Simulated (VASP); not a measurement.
Single-point calculation, with input and output: TiSe

TiSe (slab, 4 atoms in the cell), computed with Kohn-Sham DFT of a periodic cell, PBE, VASP PAW PBE potentials, recommended, no spin polarisation (VASP 6.6.1).

The structure derives from a Materials Project entry. It belongs to a series of runs on one base structure; here: grid = ENCUT=400 k=12x12x1 vacuum=10 LDIPOL=True ISMEAR=1 SIGMA=0.1 EDIFF=1e-07.

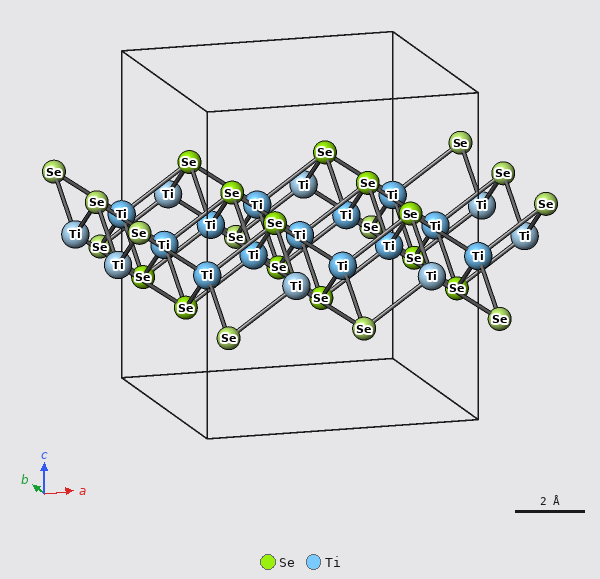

Figure 1. The structure (ball-and-stick view of the 2 × 2 repeat of the cell, with the vacuum cut short, seen slightly off an axis; neighbours outside the cell are drawn fainter). Near neighbours in the crystal (not all of them lie inside the picture): Se has 4 Ti at 2.53 Å; Ti has 4 Se at 2.53 Å.

INCAR
```
PREC = Accurate
ENCUT = 400
EDIFF = 1E-7
ISMEAR = 1
SIGMA = 0.1
LREAL = False
LASPH = True
NELM = 120
ALGO = Normal
ISIF = 2
LWAVE = False
LCHARG = False
LDIPOL = True
IDIPOL = 3
DIPOL = 0.5 0.5 0.500
GGA = PE
NBANDS = 30
LVHAR = True
LVACPOTAV = True
```

KPOINTS
```
Automatic mesh
0
Gamma
  12 12 1
```

POSCAR
```
TiSe
1.0
    4.1783570000      0.0000000000      0.0000000000
    0.0000000000      4.1783570000      0.0000000000
    0.0000000000      0.0000000000     12.8658683614
Se Ti
2 2
Direct
    0.0000000000      0.5000000000      0.3886251483
    0.5000000000      0.0000000000      0.6113748517
    0.5000000000      0.5000000000      0.5000000000
    0.0000000000      0.0000000000      0.5000000000
```

Launched with:
```bash
cat potpaw_PBE.64/Se/POTCAR potpaw_PBE.64/Ti_sv/POTCAR > POTCAR
mpirun -np 1 vasp_std > vasp.out
```

OSZICAR
```
N       E                     dE             d eps       ncg     rms          rms(c)
DAV:   1     0.309093524508E+03    0.30909E+03   -0.15545E+04  2000   0.877E+02
DAV:   2     0.125094871187E+02   -0.29658E+03   -0.28698E+03  1948   0.282E+02
DAV:   3    -0.232729845408E+02   -0.35782E+02   -0.35421E+02  2666   0.909E+01
DAV:   4    -0.282706840409E+02   -0.49977E+01   -0.49514E+01  2718   0.258E+01
DAV:   5    -0.286374706794E+02   -0.36679E+00   -0.36674E+00  2332   0.559E+00    0.135E+01
DAV:   6    -0.263233979454E+02    0.23141E+01   -0.95849E+00  2456   0.257E+01    0.457E+00
DAV:   7    -0.260659152948E+02    0.25748E+00   -0.11560E+00  2096   0.867E+00    0.313E+00
DAV:   8    -0.259981607879E+02    0.67755E-01   -0.39143E-01  2080   0.417E+00    0.656E-01
DAV:   9    -0.259921775070E+02    0.59833E-02   -0.40862E-02  2132   0.150E+00    0.432E-01
DAV:  10    -0.259884089594E+02    0.37685E-02   -0.28111E-03  2206   0.292E-01    0.161E-01
DAV:  11    -0.259857409379E+02    0.26680E-02   -0.10765E-03  2328   0.148E-01    0.931E-02
DAV:  12    -0.259849817465E+02    0.75919E-03   -0.12400E-03  2066   0.130E-01    0.840E-02
DAV:  13    -0.259859972952E+02   -0.10155E-02   -0.47371E-04  2146   0.800E-02    0.263E-02
DAV:  14    -0.259868346869E+02   -0.83739E-03   -0.69185E-05  2260   0.469E-02    0.294E-02
DAV:  15    -0.259871302059E+02   -0.29552E-03   -0.23120E-05  2110   0.329E-02    0.154E-02
DAV:  16    -0.259871936770E+02   -0.63471E-04   -0.32867E-06  2298   0.121E-02    0.503E-03
DAV:  17    -0.259872649607E+02   -0.71284E-04   -0.38656E-06  1676   0.570E-03    0.243E-03
DAV:  18    -0.259872667004E+02   -0.17398E-05   -0.11351E-07  1870   0.180E-03    0.136E-03
DAV:  19    -0.259872679552E+02   -0.12548E-05   -0.89151E-08  1646   0.118E-03    0.189E-04
DAV:  20    -0.259872680134E+02   -0.58215E-07   -0.61740E-09  1558   0.405E-04
   1 F= -.25987268E+02 E0= -.25985767E+02  d E =-.450427E-02
```

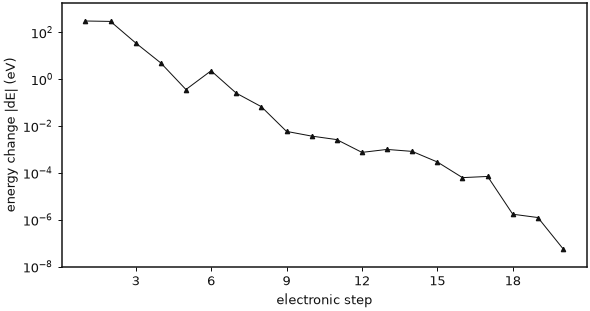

Figure 2. Convergence of the self-consistent field: energy change |dE| against the electronic step. It takes 20 electronic steps. The density is held fixed in the first few steps, and dE rises again when its update begins.

Parts of OUTCAR
```
PREC = Accurate
   ENCUT = 400
   EDIFF = 1E-7
   ISMEAR = 1
   LREAL = False
   LASPH = True
   NELM = 120
   ISIF = 2
   GGA = PE

 Found     28 irreducible k-points:

 Following reciprocal coordinates:
            Coordinates               Weight
  0.000000  0.000000  0.000000      1.000000
  0.083333  0.000000  0.000000      4.000000
  0.166667  0.000000  0.000000      4.000000
  0.250000  0.000000  0.000000      4.000000
  0.333333  0.000000  0.000000      4.000000
  0.416667  0.000000  0.000000      4.000000
   k-points           NKPTS =     28   k-points in BZ     NKDIM =     28   number of bands    NBANDS=     30
   number of dos      NEDOS =    301   number of ions     NIONS =      4
   total plane-waves  NPLWV =  65856
   dimension x,y,z NGX =    28 NGY =   28 NGZ =   84
   dimension x,y,z NGXF=    56 NGYF=   56 NGZF=  168
   ions per type =               2   2
   NGX,Y,Z   is equivalent  to a cutoff of  11.14, 11.14, 10.85 a.u.
   NGXF,Y,Z  is equivalent  to a cutoff of  22.28, 22.28, 21.71 a.u.
 SYSTEM =  unknown system
   PREC   = accura    normal or accurate (medium, high low for compatibility)
   ISTART =      0    job   : 0-new  1-cont  2-samecut
   ICHARG =      2    charge: 1-file 2-atom 10-const
   ISPIN  =      1    spin polarized calculation?
   LNONCOLLINEAR =      F non collinear calculations
   LSORBIT =      F    spin-orbit coupling
   LASPH  =      T    aspherical Exc in radial PAW
   ENCUT  =  400.0 eV  29.40 Ry    5.42 a.u.   6.81  6.81 20.98*2*pi/ulx,y,z
   NELM   =    120;   NELMIN=  2; NELMDL= -5     # of ELM steps
   EDIFF  = 0.1E-06   stopping-criterion for ELM
   LREAL  =      F    real-space projection
   EDIFFG = 0.1E-05   stopping-criterion for IOM
   NSW    =      0    number of steps for IOM
   IBRION =     -1    ionic relax: 0-MD 1-quasi-New 2-CG
   NFREE  =      0    steps in history (QN), initial steepest desc. (CG)
   ISIF   =      2    stress and relaxation
   ISYM   =      2    0-nonsym 1-usesym 2-fastsym
   POTIM  = 0.5000    time-step for ionic-motion
   TEBEG  =    0.0;   TEEND  =   0.0 temperature during run
   PSTRESS=    0.0 pullay stress
   NELECT =      36.0000    total number of electrons
   NUPDOWN=      -1.0000    fix difference up-down
   EMIN   =  10.00;   EMAX   =-10.00  energy-range for DOS
   EFERMI =   0.00;   METHOD = LEGACY
   ISMEAR =     1;   SIGMA  =   0.10  broadening in eV -4-tet -1-fermi 0-gaus
   EFERMI_NEDOS =   21; number of points for ismear=-14 and -15
   IALGO  =     38    algorithm
   IMIX   =      4    mixing-type and parameters
     AMIX     =   0.40;   BMIX     =  1.00
     AMIX_MAG =   1.60;   BMIX_MAG =  1.00
  volume/ion in A,a.u.               =      56.16       378.95
  Fermi-wavevector in a.u.,A,eV,Ry     =   0.889254  1.680446 10.759104  0.790772
  Thomas-Fermi vector in A             =   2.010790
   LORBIT       =      0    0 simple, 1 ext, 2 COOP (PROOUT), +10 PAW based schemes
   GGA     = PE    functional components
   LHFCALC =     F    Hartree Fock is set to
   AEXX    =    0.0000 exact exchange contribution
   IVDW    =     0    specifies the selected vdW correction
   LEPSILON=     F    determine dielectric tensor
   LRPA    =     F    only Hartree local field effects (RPA)
 non-spin polarized calculation
 Methfessel and Paxton  Order N= 1 SIGMA  =   0.10
  energy-cutoff  :      400.00
  volume of cell :      224.62
 maximum number of plane-waves:      4108
 NGX is ok and might be reduce to    28
   NGX = 13   NGY = 13   NGZ = 41

 dipolmoment           0.000000      0.000000     -0.000000 electrons x Angstroem

 number of electron      35.9999984 magnetization

 dipolmoment           0.000000      0.000000      0.000000 electrons x Angstroem

 Free energy of the ion-electron system (eV)
  ---------------------------------------------------
  ext. energy  EPLUGINS =         0.00000000
  ---------------------------------------------------
  free energy    TOTEN  =       -25.98726801 eV

  energy without entropy =      -25.98276374  energy(sigma->0) =      -25.98576659

 E-fermi :  -0.3250     XC(G=0):  -4.7415     alpha+bet : -4.4130

 val. band max:       -0.3249846922   @ k =   0.3333   0.0833   0.0000
 cond. band min:      -0.2963239674   @ k =   0.4167   0.2500   0.0000
 fundamental gap:      0.0286607248
 Fermi energy:        -0.3249825445

 k-point     1 :       0.0000    0.0000    0.0000
  band No.  band energies     occupation
      1     -57.5479      2.00000
      2     -57.4774      2.00000
      3     -34.0381      2.00000
      4     -33.9532      2.00000
      5     -33.8722      2.00000
      6     -33.8722      2.00000
      7     -33.5889      2.00000
      8     -33.5889      2.00000
      9     -14.3338      2.00000
     10     -13.8519      2.00000
     11      -5.0988      2.00000
     12      -4.6149      2.00000
     13      -4.2480      2.00000
     14      -4.2480      2.00000
     15      -3.6236      2.00000
     16      -3.6236      2.00000
     17      -1.6696      2.00000
     18       0.3315     -0.00000
     19       0.4539     -0.00000
     20       0.8778     -0.00000
     21       1.4303     -0.00000
     22       1.4303     -0.00000
     23       1.5045     -0.00000
     24       1.8227      0.00000
     25       2.5978      0.00000
     26       2.5978      0.00000
     27       2.8060      0.00000
     28       3.2591      0.00000
     29       3.8097      0.00000
     30       5.2646      0.00000

 k-point     2 :       0.0833    0.0000    0.0000
  band No.  band energies     occupation
      1     -57.5468      2.00000
      2     -57.4785      2.00000
      3     -34.0366      2.00000
      4     -33.9545      2.00000
      5     -33.8683      2.00000
      6     -33.8674      2.00000
      7     -33.5948      2.00000
      8     -33.5938      2.00000
      9     -14.3136      2.00000
     10     -13.8478      2.00000
     11      -5.0780      2.00000
     12      -4.5900      2.00000
     13      -4.2889      2.00000
     14      -4.2369      2.00000
     15      -3.6943      2.00000
     16      -3.6321      2.00000
     17      -1.6257      2.00000
     18       0.3311     -0.00000
     19       0.4313     -0.00000
     20       0.6814     -0.00000
     21       1.3839     -0.00000
     22       1.6022     -0.00000
     23       1.6200     -0.00000
     24       1.7026      0.00000
     25       2.5878      0.00000
     26       2.5922      0.00000
     27       2.7407      0.00000
     28       3.3638      0.00000
     29       3.8679      0.00000
     30       5.2870      0.00000

 k-point     3 :       0.1667    0.0000    0.0000
  band No.  band energies     occupation
      1     -57.5433      2.00000
      2     -57.4820      2.00000
      3     -34.0322      2.00000
      4     -33.9584      2.00000
      5     -33.8569      2.00000
      6     -33.8534      2.00000
      7     -33.6119      2.00000
      8     -33.6082      2.00000
      9     -14.2562      2.00000
     10     -13.8381      2.00000
     11      -5.0405      2.00000
     12      -4.5418      2.00000
     13      -4.3618      2.00000
     14      -4.2043      2.00000
     15      -3.8608      2.00000
     16      -3.6579      2.00000
     17      -1.4952      2.00000
     18       0.1889     -0.00000
     19       0.3101     -0.00000
     20       0.5974     -0.00000
     21       1.2372     -0.00000
     22       1.4103     -0.00000
     23       1.8143      0.00000
     24       1.9423      0.00000
     25       2.5581      0.00000
     26       2.5670      0.00000
     27       2.5863      0.00000
     28       3.5447      0.00000
     29       4.0406      0.00000
     30       5.3677      0.00000

 k-point     4 :       0.2500    0.0000    0.0000
  band No.  band energies     occupation
      1     -57.5375      2.00000
      2     -57.4876      2.00000
      3     -34.0250      2.00000
      4     -33.9648      2.00000
      5     -33.8382      2.00000
      6     -33.8312      2.00000
      7     -33.6384      2.00000
      8     -33.6309      2.00000
      9     -14.1715      2.00000
     10     -13.8296      2.00000
     11      -5.0536      2.00000
     12      -4.5759      2.00000
     13      -4.3512      2.00000
     14      -4.1520      2.00000
     15      -3.9773      2.00000
     16      -3.7011      2.00000
     17      -1.2818      2.00000
     18      -0.0850     -0.00358
     19       0.2498     -0.00000
     20       0.5811     -0.00000
     21       0.9775     -0.00000
     22       1.0442     -0.00000
     23       1.9508      0.00000
     24       2.2727      0.00000
     25       2.4295      0.00000
     26       2.5099      0.00000
     27       2.6690      0.00000
     28       3.6607      0.00000
     29       4.3165      0.00000
     30       5.4999      0.00000

 k-point     5 :       0.3333    0.0000    0.0000
  band No.  band energies     occupation
      1     -57.5301      2.00000
      2     -57.4949      2.00000
      3     -34.0158      2.00000
      4     -33.9731      2.00000
      5     -33.8127      2.00000
      6     -33.8021      2.00000
      7     -33.6716      2.00000
      8     -33.6605      2.00000
      9     -14.0743      2.00000
     10     -13.8320      2.00000
     11      -5.1201      2.00000
     12      -4.7617      2.00000
     13      -4.2195      2.00000
     14      -4.0832      2.00000
     15      -3.9458      2.00000
     16      -3.7612      2.00000
     17      -0.9923      2.00000
     18      -0.2393     -0.00643
     19       0.1640     -0.00000
     20       0.4917     -0.00000
     21       0.6162     -0.00000
     22       0.6655     -0.00000
     23       2.0214      0.00000
     24       2.2650      0.00000
     25       2.3316      0.00000
     26       2.4477      0.00000
     27       3.1968      0.00000
     28       3.8105      0.00000
     29       4.6493      0.00000
     30       5.6293      0.00000

 k-point     6 :       0.4167    0.0000    0.0000
  band No.  band energies     occupation
      1     -57.5215      2.00000
      2     -57.5034      2.00000
      3     -34.0052      2.00000
      4     -33.9831      2.00000
      5     -33.7815      2.00000
      6     -33.7681      2.00000
      7     -33.7086      2.00000
      8     -33.6948      2.00000
      9     -13.9806      2.00000
     10     -13.8550      2.00000
     11      -5.1581      2.00000
     12      -4.9714      2.00000
     13      -4.0477      2.00000
     14      -4.0032      2.00000
     15      -3.8933      2.00000
     16      -3.8352      2.00000
     17      -0.6375      2.00009
     18      -0.2455      0.02242
     19       0.0626     -0.00000
     20       0.1967     -0.00000
     21       0.3539     -0.00000
     22       0.3552     -0.00000
     23       2.0684      0.00000
     24       2.1898      0.00000
     25       2.3026      0.00000
     26       2.3814      0.00000
     27       3.8051      0.00000
     28       4.0387      0.00000
     29       4.9016      0.00000
     30       5.6089      0.00000

 [... further k-points ...]

------------------------ aborting loop because EDIFF is reached ----------------------------------------

  FORCE on cell =-STRESS in cart. coord.  units (eV):
  Direction    XX          YY          ZZ          XY          YZ          ZX
  --------------------------------------------------------------------------------------
  -------------------------------------------------------------------------------------
  Total       -0.2894724     -0.2894724     -0.0794593      0.0000000      0.0000000      0.0000000
  in kB       -2.0647504     -2.0647504     -0.5667680      0.0000000      0.0000000      0.0000000
  external PRESSURE =      -1.5654229 kB  Pullay stress =       0.0000000 kB

 VOLUME and BASIS-vectors are now :
 -----------------------------------------------------------------------------
  energy-cutoff  :      400.00
  volume of cell :      224.62
      direct lattice vectors                 reciprocal lattice vectors
     4.178357000  0.000000000  0.000000000     0.239328521  0.000000000  0.000000000
     0.000000000  4.178357000  0.000000000     0.000000000  0.239328521  0.000000000
     0.000000000  0.000000000 12.865868361     0.000000000  0.000000000  0.077725030

 POSITION                                       TOTAL-FORCE (eV/Angst)
 -----------------------------------------------------------------------------------
      0.00000      2.08918      5.00000         0.000000      0.000000     -0.026205
      2.08918      0.00000      7.86587         0.000000      0.000000      0.026205
      2.08918      2.08918      6.43293         0.000000     -0.000000      0.000000
      0.00000      0.00000      6.43293         0.000000      0.000000      0.000000
 -----------------------------------------------------------------------------------
    total drift:                                0.000000     -0.000000      0.000000

  FREE ENERGIE OF THE ION-ELECTRON SYSTEM (eV)
  ---------------------------------------------------
  free  energy   TOTEN  =       -25.9872680134 eV

  energy  without entropy=      -25.9827637392  energy(sigma->0) =      -25.98576659

 vacuum level on the upper side and lower side of the slab         3.896         3.896
```

CONTCAR
```
TiSe
   1.00000000000000
     4.1783570000000001    0.0000000000000000    0.0000000000000000
     0.0000000000000000    4.1783570000000001    0.0000000000000000
     0.0000000000000000    0.0000000000000000   12.8658683614000005
  Se              Ti
     2     2
Direct
     0.0000000000000000    0.5000000000000000    0.3886251483000009
     0.5000000000000000    0.0000000000000000    0.6113748516999991
     0.5000000000000000    0.5000000000000000    0.5000000000000000
     0.0000000000000000    0.0000000000000000    0.5000000000000000

  0.00000000E+00  0.00000000E+00  0.00000000E+00
  0.00000000E+00  0.00000000E+00  0.00000000E+00
  0.00000000E+00  0.00000000E+00  0.00000000E+00
  0.00000000E+00  0.00000000E+00  0.00000000E+00
```

Results in brief

```json
{"quantity": "outcome", "value": "converged"}
{"quantity": "electrons treated", "value": "36"}
{"quantity": "free energy", "value": "−25.9873 eV"}
{"quantity": "Fermi energy", "value": "−0.325 eV"}
{"quantity": "gap on the k-point mesh", "value": "none (metallic)"}
{"quantity": "largest force (length of the vector)", "value": "0.026 eV/Å"}
{"quantity": "hardware", "value": "1 thread of Intel Xeon (Granite Rapids), 64 GiB of memory available, shared host"}
{"quantity": "wall time", "value": "62 s"}
{"quantity": "peak memory", "value": "0.3 GiB"}
```

Settings chosen away from the usual ones: grid = ENCUT=400 k=12x12x1 vacuum=10 LDIPOL=True ISMEAR=1 SIGMA=0.1 EDIFF=1e-07. The settings depart from the standard set-up of this series, which can bear on the numbers.
